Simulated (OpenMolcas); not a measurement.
## Multiconfigurational calculation, with input and output: Cu³⁺

Cu³⁺, among 6 point charges of −1.6 e at 1.68 Å, tetragonal octahedron (D4h), axial distortion 0.86, whose field is part of the energies. Computed at this level: state-averaged CASSCF, active space 8 electrons in the shell 3d, basis ANO-RCC-VTZP, DKH2 scalar Hamiltonian, spin-orbit coupling by RASSI with atomic mean-field integrals (OpenMolcas).

### Input file
```
&GATEWAY
Coord
1

Cu 0.0 0.0 0.0
Basis=ANO-RCC-VTZP
Group=XYZ
NoMove
AngMom=0.0 0.0 0.0
AMFI
XField
3 Angstrom 0
1.680000 0.000000 0.000000 -1.600000
0.000000 1.680000 0.000000 -1.600000
0.000000 0.000000 1.444800 -1.600000
&SEWARD
&RASSCF
FileOrb=start.orb
Symmetry=1
Spin=3
nActEl=8 0 0
Inactive=3 6
Ras2=5 0
CIRoot=10 10 1
SDav=10
CIMx=300
Iter=120 100
PrWF=0.3
OrbListing=Nothing
MaxOrb=0
>>> COPY $Project.JobIph JOB001
&RASSCF
FileOrb=start.orb
Symmetry=1
Spin=1
nActEl=8 0 0
Inactive=3 6
Ras2=5 0
CIRoot=15 15 1
SDav=15
CIMx=300
Iter=120 100
PrWF=0.3
OrbListing=Nothing
MaxOrb=0
>>> COPY $Project.JobIph JOB002
&RASSI
NrOfJobIphs=2 10 15
1 2 3 4 5 6 7 8 9 10
1 2 3 4 5 6 7 8 9 10 11 12 13 14 15
IphNames
JOB001
JOB002
EJob
SpinOrbit
DIPRint=1.0
SOCoupling=1000.0
Subsets=2
Property=9
'ANGMOM' 1 'ANGMOM' 2 'ANGMOM' 3 'MLTPL  1' 1 'MLTPL  1' 2 'MLTPL  1' 3
'AMFI' 1 'AMFI' 2 'AMFI' 3
SOProperty=3
'ANGMOM' 1 'ANGMOM' 2 'ANGMOM' 3
```

The file start.orb holds starting orbitals from an earlier step. A driver script formed the levels outside the program, from RASSI's spin-orbit matrix and the active-space energies, averaged over the components of each term or state.

Hardware: 1 thread of Arm Neoverse V1, 24 GiB of memory available, shared host.

Command:
```bash
OMP_NUM_THREADS=1 MOLCAS_MEM=1689 MOLCAS_PROJECT=a pymolcas a.inp > a.log  # once for each step of the input, in one work folder
```

### Output (extracts)
```
--- SEWARD ---
Basis set label: CU.ANO-RCC...6S5P3D2F1G.

      Electronic valence basis set:
      ------------------
      Associated Effective Charge  29.000000 au
      Associated Actual Charge     29.000000 au
      Nuclear Model: Point charge

      Shell  nPrim  nBasis  Cartesian Spherical Contaminant
         s      21       6        X
         p      15       5        X
         d      10       3                 X
         f       6       2                 X
         g       4       1                 X
                  Relativistic Douglas-Kroll-Hess integrals:
                    - DKH order of Hamiltonian: 2
                    - DKH order of Properties : 0
                  Atomic mean-field integrals
--- RASSCF ---
Wave function specifications:
      -----------------------------

      Number of closed shell electrons          18
      Number of electrons in active shells       8
      Max number of holes in RAS1 space          0
      Max nr of electrons in RAS3 space          0
      Number of inactive orbitals                9
      Number of active orbitals                  5
      Number of secondary orbitals              45
      Spin quantum number                      1.0
      State symmetry                             1
Orbital specifications:
      -----------------------

      Symmetry species                           1   2
                                                ag  au
      Frozen orbitals                            0   0
      Inactive orbitals                          3   6
      Active orbitals                            5   0
      RAS1 orbitals                              0   0
      RAS2 orbitals                              5   0
      RAS3 orbitals                              0   0
      Secondary orbitals                        22  23
      Deleted orbitals                           0   0
      Number of basis functions                 30  29
      Number of CSFs                            10
      Number of root(s) required                10
      Iter CI   SX   CI       RASSCF       Energy    max ROT     max BLB   max BLB  Level Ln srch  Step   QN
          iter iter root      energy       change     param      element    value   shift minimum  type update
 Nr of preliminary CI iterations:   1
      Total energies have been shifted. Add                -1000.00 au
        1   1   10    0  -660.07061602    0.00E+00  -1.68E-01*   6  14 1  8.20E-01*  0.00   0.00    SX    NO
        2   1   12    0  -660.40723896   -3.37E-01*  5.47E-02    4  10 2  4.64E-01*  0.45   0.00    SX    NO
        3   1   11    0  -660.49169950   -8.45E-02* -4.33E-02    6  12 2 -2.29E-01*  0.13   0.00    SX    NO
        4   1   12    0  -660.51029827   -1.86E-02* -2.94E-02    4  10 2  1.67E-01*  0.33   0.00    SX    NO
        5   1   11    0  -660.52108336   -1.08E-02*  1.11E-02    6  12 2 -1.09E-01*  0.19   0.61    QN   YES
        6   1   10    0  -660.52882474   -7.74E-03*  5.96E-03    6  12 2 -3.52E-03*  0.24   1.02    QN   YES
        7   1    8    0  -660.52886140   -3.67E-05*  8.63E-03    6  10 1 -2.31E-03*  0.24   2.48    LS   YES
        8   1   10    0  -660.52888143   -2.00E-05*  5.56E-03    3  11 1 -4.13E-03*  0.24   1.02    QN   YES
        9   1    9    0  -660.52889862   -1.72E-05*  4.12E-03    3  11 1 -1.81E-03*  0.24   1.75    LS   YES
       10   1    8    0  -660.52890252   -3.90E-06* -6.57E-04    6   9 1 -7.93E-04*  0.24   1.01    QN   YES
       11   1    7    0  -660.52890358   -1.06E-06* -3.72E-04    6   9 1 -3.46E-04*  0.24   1.57    LS   YES
       12   1    7    0  -660.52890374   -1.60E-07* -1.26E-04    3  11 1  1.52E-04*  0.24   1.00    QN   YES
       13   1    7    0  -660.52890378   -3.91E-08* -4.22E-05    4  12 1 -3.70E-05   0.24   1.33    QN   YES
       14   1    4    0  -660.52890379   -3.56E-09  -2.96E-06    6  14 1  6.74E-06   0.24   1.05    QN   YES
      Convergence after 14 iterations
       15   1    4    0  -660.52890379   -5.50E-11  -2.96E-06    6  14 1  1.73E-06   0.24   1.05    QN   YES
      Natural orbitals and occupation numbers for root  1
      sym 1:   1.000000   2.000000   2.000000   2.000000   1.000000
      Natural orbitals and occupation numbers for root  2
      sym 1:   1.000000   2.000000   1.000000   2.000000   2.000000
      Natural orbitals and occupation numbers for root  3
      sym 1:   1.345878   1.654122   2.000000   1.345878   1.654122
::    RASSCF root number  1 Total energy:  -1660.58552273
::    RASSCF root number  2 Total energy:  -1660.56789041
::    RASSCF root number  3 Total energy:  -1660.56654753
::    RASSCF root number  4 Total energy:  -1660.56654753
::    RASSCF root number  5 Total energy:  -1660.55058052
::    RASSCF root number  6 Total energy:  -1660.54403822
::    RASSCF root number  7 Total energy:  -1660.54403822
::    RASSCF root number  8 Total energy:  -1660.46271842
::    RASSCF root number  9 Total energy:  -1660.46271842
::    RASSCF root number 10 Total energy:  -1660.43843585
--- RASSCF ---
Wave function specifications:
      -----------------------------

      Number of closed shell electrons          18
      Number of electrons in active shells       8
      Max number of holes in RAS1 space          0
      Max nr of electrons in RAS3 space          0
      Number of inactive orbitals                9
      Number of active orbitals                  5
      Number of secondary orbitals              45
      Spin quantum number                      0.0
      State symmetry                             1
Orbital specifications:
      -----------------------

      Symmetry species                           1   2
                                                ag  au
      Frozen orbitals                            0   0
      Inactive orbitals                          3   6
      Active orbitals                            5   0
      RAS1 orbitals                              0   0
      RAS2 orbitals                              5   0
      RAS3 orbitals                              0   0
      Secondary orbitals                        22  23
      Deleted orbitals                           0   0
      Number of basis functions                 30  29
      Number of CSFs                            15
      Number of root(s) required                15
      Iter CI   SX   CI       RASSCF       Energy    max ROT     max BLB   max BLB  Level Ln srch  Step   QN
          iter iter root      energy       change     param      element    value   shift minimum  type update
 Nr of preliminary CI iterations:   1
      Total energies have been shifted. Add                -1000.00 au
        1   1   10    0  -660.43037241    0.00E+00   3.52E-03    7  15 1 -1.15E-02*  0.23   0.00    SX    NO
        2   1   10    0  -660.43050620   -1.34E-04* -1.41E-03    6  12 2 -8.65E-03*  0.22   0.00    SX    NO
        3   1   10    0  -660.43053159   -2.54E-05* -2.08E-03    5  10 2  4.25E-03*  0.22   0.00    SX    NO
        4   1   10    0  -660.43054444   -1.29E-05* -9.79E-04    6  12 2 -3.61E-03*  0.22   0.00    SX    NO
        5   1   10    0  -660.43055182   -7.38E-06* -9.89E-04    5  10 2  2.35E-03*  0.22   0.66    QN   YES
        6   1    9    0  -660.43055771   -5.89E-06*  1.85E-03    6  10 1 -4.11E-04*  0.22   1.46    QN   YES
        7   1    9    0  -660.43056081   -3.09E-06*  1.62E-03    6  12 2 -4.81E-04*  0.22   1.89    LS   YES
        8   1    9    0  -660.43056169   -8.83E-07* -8.87E-04    6  12 2 -1.14E-03*  0.22   1.01    QN   YES
        9   1    9    0  -660.43056286   -1.17E-06* -6.89E-04    6  12 2 -4.94E-04*  0.22   1.78    LS   YES
       10   1    5    0  -660.43056314   -2.77E-07* -7.49E-06    7  15 1  1.18E-05   0.22   1.00    QN   YES
       11   1    4    0  -660.43056314   -2.27E-10   2.28E-06    6   9 1 -2.56E-06   0.22   1.42    QN   YES
      Convergence after 11 iterations
       12   1    4    0  -660.43056314   -3.27E-11   2.28E-06    6   9 1 -4.58E-07   0.22   1.42    QN   YES
      Natural orbitals and occupation numbers for root  1
      sym 1:   1.998789   1.838371   1.998789   0.499810   1.664243
      Natural orbitals and occupation numbers for root  2
      sym 1:   2.000000   1.804476   1.804476   1.195524   1.195524
      Natural orbitals and occupation numbers for root  3
      sym 1:   2.000000   1.700327   1.700327   1.299673   1.299673
::    RASSCF root number  1 Total energy:  -1660.49517461
::    RASSCF root number  2 Total energy:  -1660.49158383
::    RASSCF root number  3 Total energy:  -1660.47900402
::    RASSCF root number  4 Total energy:  -1660.47318405
::    RASSCF root number  5 Total energy:  -1660.47318405
::    RASSCF root number  6 Total energy:  -1660.44168622
::    RASSCF root number  7 Total energy:  -1660.44168622
::    RASSCF root number  8 Total energy:  -1660.43974151
::    RASSCF root number  9 Total energy:  -1660.43115743
::    RASSCF root number 10 Total energy:  -1660.42724427
::    RASSCF root number 11 Total energy:  -1660.41226323
::    RASSCF root number 12 Total energy:  -1660.41226323
::    RASSCF root number 13 Total energy:  -1660.40595540
::    RASSCF root number 14 Total energy:  -1660.40338080
::    RASSCF root number 15 Total energy:  -1660.23093822
--- RASSI ---
SPIN-FREE ENERGIES:
  (Shifted by EMIN (a.u.) =      -1660.5855227311)

 SF State       Relative EMIN(au)   Rel lowest level(eV)    D:o, cm**(-1)      L_eff

     1             0.0000000000        0.0000000000              0.0000         3.0
     2             0.0176323190        0.4797998433           3869.8467         3.0
     3             0.0189752000        0.5163414972           4164.5750         3.0
     4             0.0189752000        0.5163414972           4164.5750         3.0
     5             0.0349422065        0.9508258776           7668.9279         3.0
     6             0.0414845122        1.1288510847           9104.7980         3.0
     7             0.0414845122        1.1288510847           9104.7980         3.0
    11             0.0903481233        2.4584976801          19829.1211         2.7
    12             0.0939389031        2.5562077761          20617.2061         2.2
    13             0.1065187145        2.8985218828          23378.1556         2.0
    14             0.1123386791        3.0568911880          24655.4902         2.5
    15             0.1123386791        3.0568911880          24655.4902         2.5
     8             0.1228043105        3.3416755250          26952.4308         1.1
     9             0.1228043105        3.3416755250          26952.4308         1.1
    16             0.1438365074        3.9139907581          31568.4644         3.7
    17             0.1438365074        3.9139907581          31568.4644         3.7
    18             0.1457812174        3.9669090146          31995.2790         3.6
    10             0.1470868805        4.0024379177          32281.8389         1.0
    19             0.1543652976        4.2004937360          33879.2668         3.9
    20             0.1582784618        4.3069763581          34738.1071         4.0
    21             0.1732595014        4.7146312134          38026.0652         4.0
    22             0.1732595014        4.7146312134          38026.0652         4.0
    23             0.1795673361        4.8862761390          39410.4749         4.0
    24             0.1821419286        4.9563343714          39975.5326         3.9
    25             0.3545845144        9.6487361786          77822.3056         0.2
     Dipole printing threshold changed to   1.00000000E+00
Eigenvalues of complex Hamiltonian:
   -----------------------------------
  (Shifted by EMIN (a.u.) =      -1660.5855227311)

 SO State       Relative EMIN(au)   Rel lowest level(eV)    D:o, cm**(-1)     J-value

     1            -0.0016477255        0.0000000000              0.0000         3.1
     2            -0.0016202919        0.0007465069              6.0210         2.7
     3            -0.0016202919        0.0007465069              6.0210         2.7
     4             0.0133829785        0.4090062936           3298.8582         3.4
     5             0.0149959646        0.4528978803           3652.8678         3.4
     6             0.0149959646        0.4528978803           3652.8678         3.4
     7             0.0173663467        0.5173992629           4173.1065         3.5
     8             0.0185314070        0.5491021701           4428.8077         2.5
     9             0.0201655997        0.5935708182           4787.4715         2.8
    10             0.0207707004        0.6100364455           4920.2758         2.3
    11             0.0209982823        0.6162292662           4970.2242         2.5
    12             0.0209982823        0.6162292662           4970.2242         2.5
    13             0.0342104529        0.9757507435           7869.9605         2.3
    14             0.0358698721        1.0209058387           8234.1609         2.8
    15             0.0358698721        1.0209058387           8234.1609         2.8
    16             0.0361710432        1.0291011240           8300.2603         1.8
    17             0.0388372804        1.1016531330           8885.4317         2.1
    18             0.0421455519        1.1916757875           9611.5134         1.7
    19             0.0421455519        1.1916757875           9611.5134         1.7
    20             0.0468423778        1.3194829315          10642.3476         1.4
    21             0.0469266636        1.3217764649          10660.8462         1.5
    22             0.0905441479        2.5086686766          20233.7774         2.6
    23             0.0939454782        2.6012235877          20980.2831         1.3
    24             0.1048248711        2.8972669514          23368.0339         1.1
    25             0.1107490315        3.0584715667          24668.2368         2.2
    26             0.1107490315        3.0584715670          24668.2368         2.2
    27             0.1217527723        3.3578986103          27083.2788         1.1
    28             0.1230545660        3.3933222211          27368.9895         1.1
    29             0.1239883051        3.4187305560          27573.9215         1.7
    30             0.1239883051        3.4187305555          27573.9215         1.7
    31             0.1243340350        3.4281383464          27649.8005         1.4
    32             0.1247841446        3.4403864523          27748.5881         1.1
    33             0.1436735157        3.9543924243          31894.3258         3.3
    34             0.1436735157        3.9543924242          31894.3258         3.3
    35             0.1441061615        3.9661653174          31989.2806         2.9
    36             0.1481621439        4.0765342212          32879.4659         1.7
    37             0.1481621440        4.0765342216          32879.4659         1.7
    38             0.1493989056        4.1101882211          33150.9037         2.3
    39             0.1545354334        4.2499602631          34278.2412         3.4
    40             0.1584006149        4.3551372097          35126.5505         3.5
    41             0.1733977414        4.7632298108          38418.0393         2.8
Weights of the five most important spin-orbit-free states for each spin-orbit state.

 SO State  Total energy (au)           Spin-free states, spin, and weights
 -------------------------------------------------------------------------------------------------------
    1        -0.001648       1 1.0  0.9290    4 1.0  0.0345    3 1.0  0.0345    6 1.0  0.0006    7 1.0  0.0006
    2        -0.001620       1 1.0  0.9346    2 1.0  0.0368    4 1.0  0.0223    3 1.0  0.0025    7 1.0  0.0020
    3        -0.001620       1 1.0  0.9346    2 1.0  0.0368    3 1.0  0.0223    4 1.0  0.0025    6 1.0  0.0020
    4         0.013383       2 1.0  0.5194    3 1.0  0.2303    4 1.0  0.2303    7 1.0  0.0094    6 1.0  0.0094
    5         0.014996       2 1.0  0.5041    4 1.0  0.3669    3 1.0  0.0888    5 1.0  0.0296    7 1.0  0.0068
    6         0.014996       2 1.0  0.5041    3 1.0  0.3669    4 1.0  0.0888    5 1.0  0.0296    6 1.0  0.0068
    7         0.017366       3 1.0  0.4352    4 1.0  0.4352    5 1.0  0.1208   11 0.0  0.0044    7 1.0  0.0022
    8         0.018531       4 1.0  0.4619    3 1.0  0.4619    1 1.0  0.0669    6 1.0  0.0035    7 1.0  0.0035
    9         0.020166       4 1.0  0.4914    3 1.0  0.4914    6 1.0  0.0085    7 1.0  0.0085   23 0.0  0.0001
   10         0.020771       2 1.0  0.4603    3 1.0  0.2679    4 1.0  0.2679    6 1.0  0.0014    7 1.0  0.0014
   11         0.020998       2 1.0  0.4417    4 1.0  0.3970    1 1.0  0.0615    3 1.0  0.0466    5 1.0  0.0463
   12         0.020998       2 1.0  0.4417    3 1.0  0.3970    1 1.0  0.0615    4 1.0  0.0466    5 1.0  0.0463
```

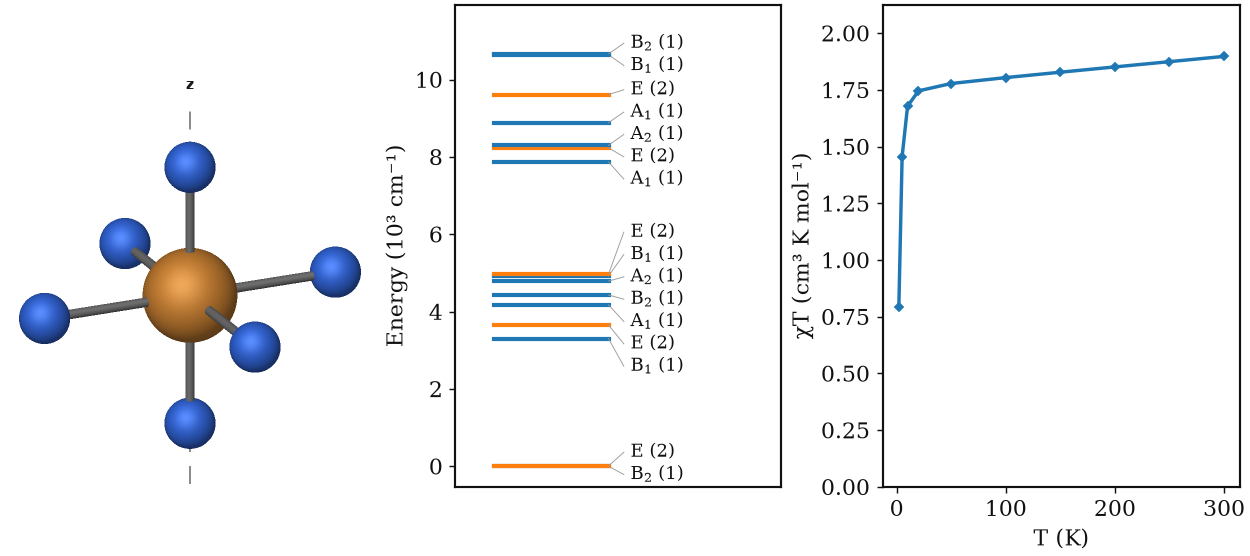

Figure 1. Cu³⁺ (3d⁸) among 6 point charges of −1.6 e at 1.68 Å, arranged as: tetragonal octahedron (D4h), axial distortion 0.86, with its levels and susceptibility. Labels give the representation in O, Td, D4 or D3 as the site allows (double group for half-integer spin) where it could be assigned and, in brackets, the degeneracy; spin-free states, where drawn, share the zero of the spin-orbit levels. Powder susceptibility by Van Vleck's formula. The ground level is B₂, non-degenerate, 100 % from states of spin multiplicity 3. The next level lies at 6.0 cm⁻¹ (E). χT is 0.794 cm³ K mol⁻¹ at 2 K and 1.90 at 300 K, an effective moment of 3.90 μB.

### Summary

- outcome: converged
- energy of the lowest spin-free term: −1660.58552 hartree
- energy of the lowest spin-orbit level: −1660.58717 hartree
- largest spread among components of a term: 0.0 cm⁻¹
- wall time: 6.9 s

### Remarks

Without dynamic correlation the splittings between terms come out too large, often by 20 to 50 %. Caveats: point charges lack covalency, field too small at true ligand charges.
